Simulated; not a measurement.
## GW calculation, with input and output: LiCl

- system: LiCl (2 atoms in the cell)
- method: DFT, HSE06, plane waves, PAW, no spin polarisation (unnamed code)

The structure derives from an entry of the Crystallography Open Database. The geometry comes from this level: r2SCAN. It belongs to a series of runs on one base structure; here: G0W0 settings. Figures and captions count atoms from 1; the log counts them from 0 in places.

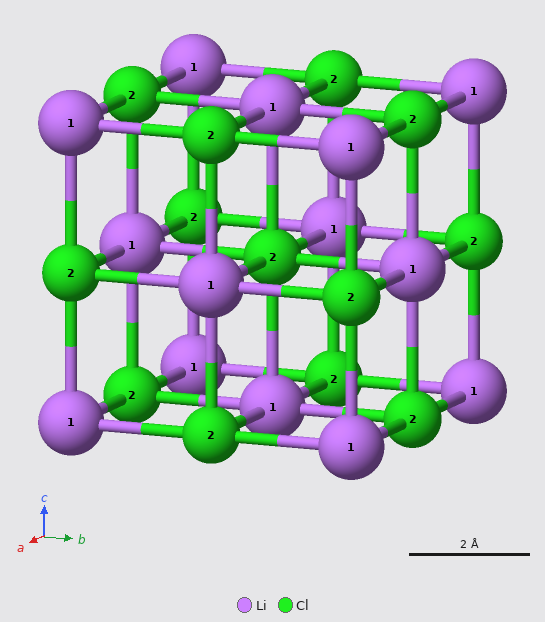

**Figure 1.** The input geometry (ball-and-stick view of the cell 4 times as large as that of the calculation, set on its symmetry axes, seen slightly off an axis; atoms are numbered from 1 in the order of the input). An atom can appear more than once, as a periodic image. Near neighbours in the periodic cell (some may lie outside the picture): Li has 6 Cl at 2.56 Å; Cl has 6 Li at 2.56 Å.

The input
```yaml
crystal:
  lattice:
    - [0.0, 2.5560252063, 2.5560252063]
    - [2.5560252063, 0.0, 2.5560252063]
    - [2.5560252063, 2.5560252063, 0.0]
  atoms:
    - { symbol: Li, position: [0.0, 0.0, 0.0] }
    - { symbol: Cl, position: [0.5, 0.5, 0.5] }
kpoints:
  mp_grid: { grid: [4, 4, 4] }
hamiltonian:
  xc: hse06
scf:
  occupations: { method: fixed }
gw:
  n_empty_bands: 90
  ecut_chi: 110
  qp_bands: [v1, c1]
  qp_kpoints: band_edges
  screening: { model: godby_needs }
```

Machine: 4 threads of Arm Neoverse V1, 112 GiB of memory available, shared host.

Launch command:
```bash
dft run input.yaml --threads 4 --pin off --max-ram 3686MiB --backend cpu --events-out ev --progress --plain --runs-dir out
```

The program's output
```
Engine: dft, aarch64-unknown-linux-gnu
Pseudopotentials: kind: paw
Pseudopotential: Li, paw, valence charge 3, recommended cutoff 420 eV (normal), Li.paw
Pseudopotential: Cl, paw, valence charge 7, recommended cutoff 420 eV (normal), Cl.paw
Functional definition: HSE06
  parameter a = 0.25
  parameter omega = 0.11/bohr
  exchange = pbe_x - a*pbe_x_sr(omega) + a*exact_x_sr(omega)
  correlation = pbe_c
davidson cushion auto → on  (no smearing: the cushion is to keep the highest requested band from converging to the state above it; pin scf.eigensolver.cushion to override)
Crystal: 2 atoms, lattice volume = 33.398 Å³
Basis set: ecut = 420 eV, 645 PW (Γ)
Bands: 9, of which v1, the nominal top of the filled ones, is band 5 counted from 1 (4 counted from 0)
Symmetry: 48 space group operations
Space group: Fm-3m (ITA 225), of the structure as read, at distance tolerance 3.2e-5 Å
k-points: 8 of 64
Non-local potential: Li, projectors of the file, l = 0: 3, l = 1: 2, l = 2: 1
Non-local potential: Cl, projectors of the file, l = 0: 2, l = 1: 2, l = 2: 2
PAW form: soft (Blöchl's): semilocal exchange-correlation on the pseudo side does not see the compensation charge
PAW frozen core: Cl, regenerated for the run's functional, and the local potential with it (the file was generated under x = pbe(κ = 0.804, μ = 0.2195149727645171), c = pbe(β = 0.06672455060314922))
PAW one-centre angular grid: Li, 110 points (default); XC on 96 Gauss nodes
PAW one-centre angular grid: Cl, 110 points (default); XC on 64 Gauss nodes
Initial density: superposition of atomic densities (neutral atoms: chi_scale 0, normalization atom), corrected by the library's trained network
Initial wavefunctions: pseudopotential atomic-orbital guess
Functional: x = pbe(κ = 0.804, μ = 0.2195149727645171), c = pbe(β = 0.06672455060314922), warm-up for x = pbe(κ = 0.804, μ = 0.2195149727645171) + 0.25 (exact − pbe) at short range (hse, ω = 0.20786987370883472 Å⁻¹), c = pbe(β = 0.06672455060314922); HSE06 as pw.x's `hse` composes it (authors' and Libxc's form: `xc: wpbeh`)
SCF iter   1: F=—  HF=-1287.823969 eV  |F-HF|=—  |Δ(HF+E_count)|=         —  Δρ=3.97e-4  dr2=5.53e-5  ethr=1.77e-3  ⟨swp⟩=2.0  Hψ=559  notcnv=0
preconditioner: auto → none  [insulator: Δε(μ)=6.384 eV  Ē_g=14.152 eV  n_scr=8 (ndim 8)  ℏωp=18.2 eV  f_vac=0.000]
iter 2 solved again at ethr=2.64e-8 eV; its pass at ethr=5.53e-7 eV (dr2=2.64e-6 eV) is discarded
SCF iter   2: F=-1287.823839 eV  HF=-1287.823858 eV  |F-HF|=1.87e-5  |Δ(HF+E_count)|=   1.11e-4  Δρ=9.09e-5  dr2=2.64e-6  ethr=2.64e-8  ⟨swp⟩=2.2  Hψ=419  notcnv=0
SCF 1 stopped early in 2 iterations: F = -1287.823839 eV  dr2 = 2.64e-6
  greatest PAW one-centre occupation: 1.000 electrons in one spin orbital (limit 2), on the Li atom at site 0 (counted from 0), in its partial waves of l = 0
Initial density: handed on by an earlier stage of this run
Initial wavefunctions: those handed on with the density
Functional: x = pbe(κ = 0.804, μ = 0.2195149727645171) + 0.25 (exact − pbe) at short range (hse, ω = 0.20786987370883472 Å⁻¹), c = pbe(β = 0.06672455060314922); HSE06 as pw.x's `hse` composes it (authors' and Libxc's form: `xc: wpbeh`)
Exchange kernel: α = 0.2500, screened, ω = 0.2079 Å⁻¹, Wigner–Seitz truncation, v(0) = 1008.4179 eV·Å³, q-mesh 4×4×4, nearest image of the exchange supercell L = 14.46 Å, pair-density grid 15×15×15, without the augmentation charges, whose exchange is taken in its separable form by FFT convolution over the k-point mesh (sized by the pseudopotential files, 20×20×20 at the most), smooth part of the exact exchange by density-matrix convolution
Frozen-core exchange: fock
SCF iter   1: F=—  HF=-1288.683533 eV  |F-HF|=—  |Δ(HF+E_count)|=         —  Δρ=3.07e-3  dr2=1.78e-3  ethr=2.64e-7  ⟨swp⟩=6.6  Hψ=402  notcnv=0
preconditioner: auto → none  [insulator: Δε(μ)=7.763 eV  Ē_g=16.067 eV  n_scr=8 (ndim 8)  ℏωp=18.2 eV  f_vac=0.000]
SCF iter   2: F=—  HF=-1288.683047 eV  |F-HF|=—  |Δ(HF+E_count)|=   4.86e-4  Δρ=1.42e-3  dr2=5.18e-4  ethr=2.64e-7  ⟨swp⟩=3.1  Hψ=249  notcnv=0
SCF iter   3: F=—  HF=-1288.682937 eV  |F-HF|=—  |Δ(HF+E_count)|=   1.10e-4  Δρ=2.82e-5  dr2=9.96e-5  ethr=2.64e-7  ⟨swp⟩=3.0  Hψ=248  notcnv=0
SCF iter   4: F=—  HF=-1288.684023 eV  |F-HF|=—  |Δ(HF+E_count)|=   1.09e-3  Δρ=2.07e-4  dr2=1.16e-5  ethr=2.15e-9  ⟨swp⟩=5.1  Hψ=339  notcnv=0
SCF iter   5: F=-1288.684021 eV  HF=-1288.684022 eV  |F-HF|=6.67e-8  |Δ(HF+E_count)|=   1.80e-6  Δρ=3.13e-5  dr2=9.20e-7  ethr=2.15e-9  ⟨swp⟩=4.0  Hψ=280  notcnv=0
SCF 2 stopped early in 5 iterations: F = -1288.684021 eV  dr2 = 9.20e-7
  greatest PAW one-centre occupation: 0.999 electrons in one spin orbital (limit 2), on the Li atom at site 0 (counted from 0), in its partial waves of l = 0
hybrid outer 1: dexx = +1.197e-3 eV, tail = 4.13e-6 eV
Exchange kernel: α = 0.2500, screened, ω = 0.2079 Å⁻¹, Wigner–Seitz truncation, v(0) = 1008.4179 eV·Å³, q-mesh 4×4×4, nearest image of the exchange supercell L = 14.46 Å, pair-density grid 15×15×15, without the augmentation charges, whose exchange is taken in its separable form by FFT convolution over the k-point mesh (sized by the pseudopotential files, 20×20×20 at the most), smooth part of the exact exchange by density-matrix convolution
Frozen-core exchange: fock
SCF iter   1: F=—  HF=-1288.684042 eV  |F-HF|=—  |Δ(HF+E_count)|=         —  Δρ=2.50e-5  dr2=2.51e-7  ethr=2.07e-7  ⟨swp⟩=2.0  Hψ=176  notcnv=0
preconditioner: auto → none  [insulator: Δε(μ)=7.791 eV  Ē_g=16.072 eV  n_scr=8 (ndim 8)  ℏωp=18.2 eV  f_vac=0.000]
iter 2 solved again at ethr=2.34e-11 eV; its pass at ethr=2.28e-9 eV (dr2=2.34e-9 eV) is discarded
SCF iter   2: F=-1288.684042 eV  HF=-1288.684042 eV  |F-HF|=5.12e-10  |Δ(HF+E_count)|=   4.54e-8  Δρ=5.65e-6  dr2=1.20e-8  ethr=2.34e-11  ⟨swp⟩=3.0  Hψ=424  notcnv=0
SCF 3 converged in 2 iterations: F = -1288.684042 eV  dr2 = 1.20e-8
```

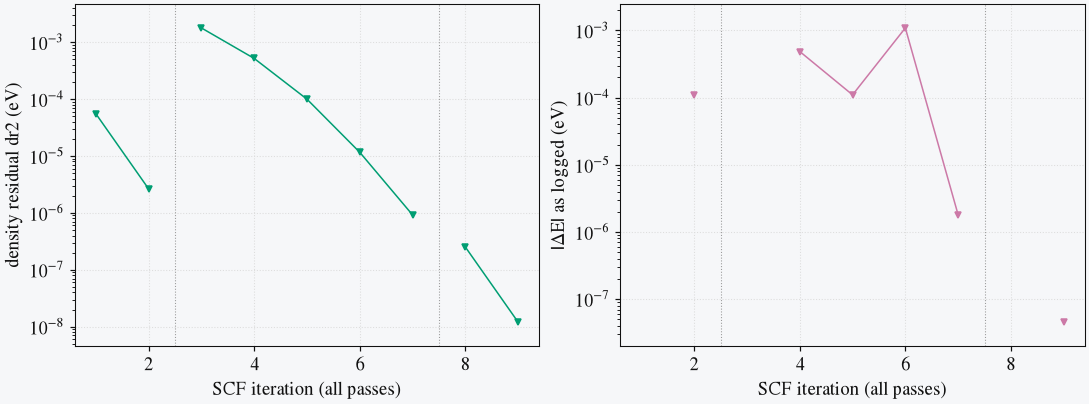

**Figure 2.** Convergence of the self-consistent field: density residual dr2 and size of the energy change against the SCF iteration. The run starts with a semilocal functional; after that each stretch between dotted lines is one SCF of the hybrid functional between two exact rebuilds of the exchange operator by the outer loop. Early passes are stopped at a loose threshold. The passes take 2, 5 and 2 iterations.

```
hybrid outer 2: dexx = +7.325e-8 eV, tail = 2.76e-8 eV, Δε = 6.41e-4 eV (about 6.28e-5 eV left of the loop's levels)
NSCF: frozen V_eff on 8 k-points
Exchange-term sweep: 0 of 8 (spin, k) points
Exchange-term sweep: 1 of 8 (spin, k) points
Exchange-term sweep: 2 of 8 (spin, k) points
Exchange-term sweep: 3 of 8 (spin, k) points
Exchange-term sweep: 4 of 8 (spin, k) points
Exchange-term sweep: 5 of 8 (spin, k) points
Exchange-term sweep: 6 of 8 (spin, k) points
Exchange-term sweep: 7 of 8 (spin, k) points
Exchange-term sweep: 8 of 8 (spin, k) points
G₀W₀ screening: q 1/8
G₀W₀ screening: q 2/8 (q-point 5)
G₀W₀ screening: q 3/8 (q-point 6)
G₀W₀ screening: q 4/8 (q-point 2)
G₀W₀ screening: q 5/8 (q-point 4)
G₀W₀ screening: q 6/8 (q-point 8)
G₀W₀ screening: q 7/8 (q-point 3)
G₀W₀ screening: q 8/8 (q-point 7)
G₀W₀ self-energy: k 1/6
G₀W₀ self-energy: k 2/6
G₀W₀ self-energy: k 3/6
G₀W₀ self-energy: k 4/6
G₀W₀ self-energy: k 5/6
G₀W₀ self-energy: k 6/6
NSCF: frozen V_eff on 1 k-points
hybrid SCF converged: 2 outer / 7 inner (+2 warm-up), last move |dexx| = 7.33e-8 eV, tail = 2.76e-8 eV
Stability not checked: this state was not tested for a lower state beside it, because the functional holds exact exchange (a hybrid, or Hartree-Fock), whose exchange loop this test does not read (fock_operator; see scf.lower_state_search)
Free energy (F): -1288.684042 eV
Frozen-core exchange: fock
Harris-Foulkes:  -1288.684042 eV  (|F-HF|=5.12e-10)
Internal energy: -1288.684042 eV  (E = F + TS)
E sigma→0 (E₀):  -1288.684042 eV
Fermi energy:    0.837747 eV
--- Per-component energies (eV) ---
  E_band       = -120.555807
  E_kinetic    = 183.878476
  E_local      = -322.700625  (includes V_loc(G=0)·N_el)
  E_nonlocal   = -4.896218
  E_hartree    = 94.135960
  E_xc         = -95.581963
  E_vxc        = -109.522030  (∫ρ·V_xc dr)
  E_exx        = -26.859913  (= α·E_x^exact, valence–valence)
  E_paw        = -677.562734  (= ΣΔE_a)
  E_vpaw       = -1.868735  (= ΣTr[D̂ρ^β])
  E_aug_tail   = 0.000087  (compensation charges beyond the density's cutoff)
  E_ewald      = -438.985964
  E_core_change = -0.111150  (= ΣΔE_core)
  E_smearing   = -0.000000  (= −TS)
  E_closure    = -0.000000  (closes the sum)
  Σ components = -1288.684042   (vs F -1288.684042, Δ=0.00e0)
--- Band table (eV; the first three rows and the last of 8) ---
  k-point 0: bands = ["-45.4155", "-13.8562", "0.8377", "0.8377", "0.8377", "8.6284", "14.2147"]
  k-point 1: bands = ["-45.4140", "-13.5564", "-0.8788", "0.6874", "0.6874", "9.5119", "13.0395"]
  k-point 2: bands = ["-45.4124", "-13.2180", "-2.2516", "0.5504", "0.5504", "8.9712", "11.8060"]
  k-point 7: bands = ["-45.4110", "-12.9542", "-1.4714", "-1.4714", "-0.3212", "11.8857", "12.5445"]
  guard bands above this table: 2 of the run's 9 bands. The solve was not asked for them (output.publish_guard_bands: true or output.eigenvalues: true publishes all)
--- G₀W₀: ω_p = 20.3186 eV, 64 q-points, 90 empty bands' worth ---
  eigenvalues of the whole cell's RPA ε∞ on this k-mesh (on a slab, of 1 + 4πα/V) = 2.5439, 2.5439, 2.5439; static W/v taken at q = 0 is 0.393091
  GN-PPA: 134736/490653 pairs with Re ω̃² < 0 across q-mesh
  bands read: the sum over 95 bands ends inside a degenerate multiplet in 1 slot, whose members it reads at an even weight; the widest, k=3: bands 95 to 96 (counted from 1) at 1/2 each
  gw.qp_kpoints: band_edges: 6 of 8 stored k-points solved, in 1 pass; an edge of the gap read off the rows below is read off those points alone
    valence top: of the k-points left out ik 3 came nearest to being solved in a further pass, in band 5 (counted from 1, as in the quasiparticle table): it holds the edge there only if its correction is more favourable than any solved in that band by at least 0.644 eV; those differ by 0.125 eV
    conduction bottom: of the k-points left out ik 3 came nearest to being solved in a further pass, in band 6 (counted from 1, as in the quasiparticle table): it holds the edge there only if its correction is more favourable than any solved in that band by at least 2.296 eV; those differ by 0.165 eV
    ik  band        ε_KS         Σx   Σc(E_QP)       V_xc       Z   E_QP_lin       E_QP  E_QP is
     0     5      0.8377   -21.3613     2.3304   -18.0790  0.8304    -0.1190    -0.1142  root
     0     6      8.6284    -6.0510    -3.4821   -10.1726  0.8649     9.2699     9.2680  root
     1     5      0.6874   -21.2681     2.3516   -17.9478  0.8300    -0.2864    -0.2813  root
     1     6      9.5119    -5.3008    -3.4839    -9.4828  0.8651    10.2121    10.2099  root
     2     5      0.5504   -21.2123     2.3770   -17.8508  0.8297    -0.4393    -0.4341  root
     2     6      8.9712    -4.4714    -3.3505    -8.5178  0.8694     9.6692     9.6670  root
     4     5      0.0561   -20.6966     2.4291   -17.2333  0.8290    -0.9843    -0.9781  root
     4     6     10.4189    -4.5744    -3.4380    -8.7931  0.8668    11.2023    11.1995  root
     5     5      0.5270   -21.1471     2.3705   -17.7912  0.8298    -0.4637    -0.4584  root
     5     6     10.4821    -4.5652    -3.5200    -8.8559  0.8653    11.2555    11.2527  root
     6     5     -0.3689   -20.3703     2.4916   -16.8020  0.8278    -1.4518    -1.4455  root
     6     6     10.1217    -5.0211    -3.4223    -9.2477  0.8667    10.9290    10.9260  root
```

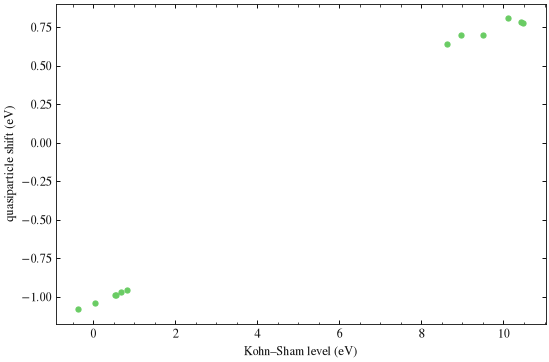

**Figure 3.** Quasiparticle corrections (linearised) against the Kohn–Sham levels, for the bands and k-points computed. On this mesh the gap goes from 7.79 to 9.38 eV.

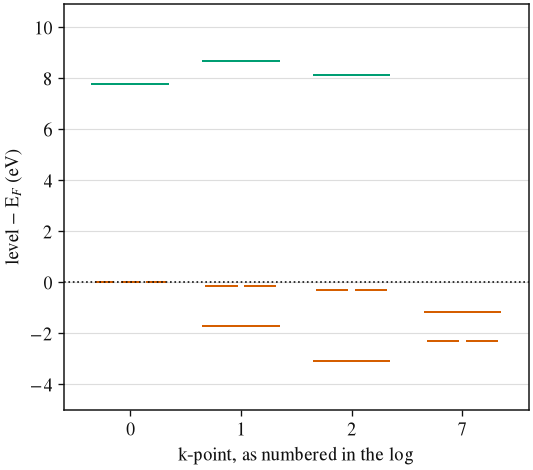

**Figure 4.** Kohn–Sham levels near the Fermi level (dotted) at the few k-points that the log prints; levels within 0.02 eV of each other stand side by side. Among these points the highest filled and lowest empty levels are 7.79 eV apart, which is the gap on the mesh.

Results in brief

| quantity | value |
| --- | --- |
| outcome | converged |
| space group (tolerance 0.01 Å) | Fm-3m (225) |
| electrons treated | 10 |
| free energy | −1288.6840 eV |
| Fermi energy | 0.838 eV |
| gap on the k-point mesh | 7.79 eV |
| quasiparticle gap on the mesh | 9.38 eV |
| wall time | 10 s (CPU time 28 s) |
| peak memory | 0.45 GiB |

Notes

Settings chosen away from the usual ones: G0W0 settings. The GW levels are not extrapolated in basis or mesh.
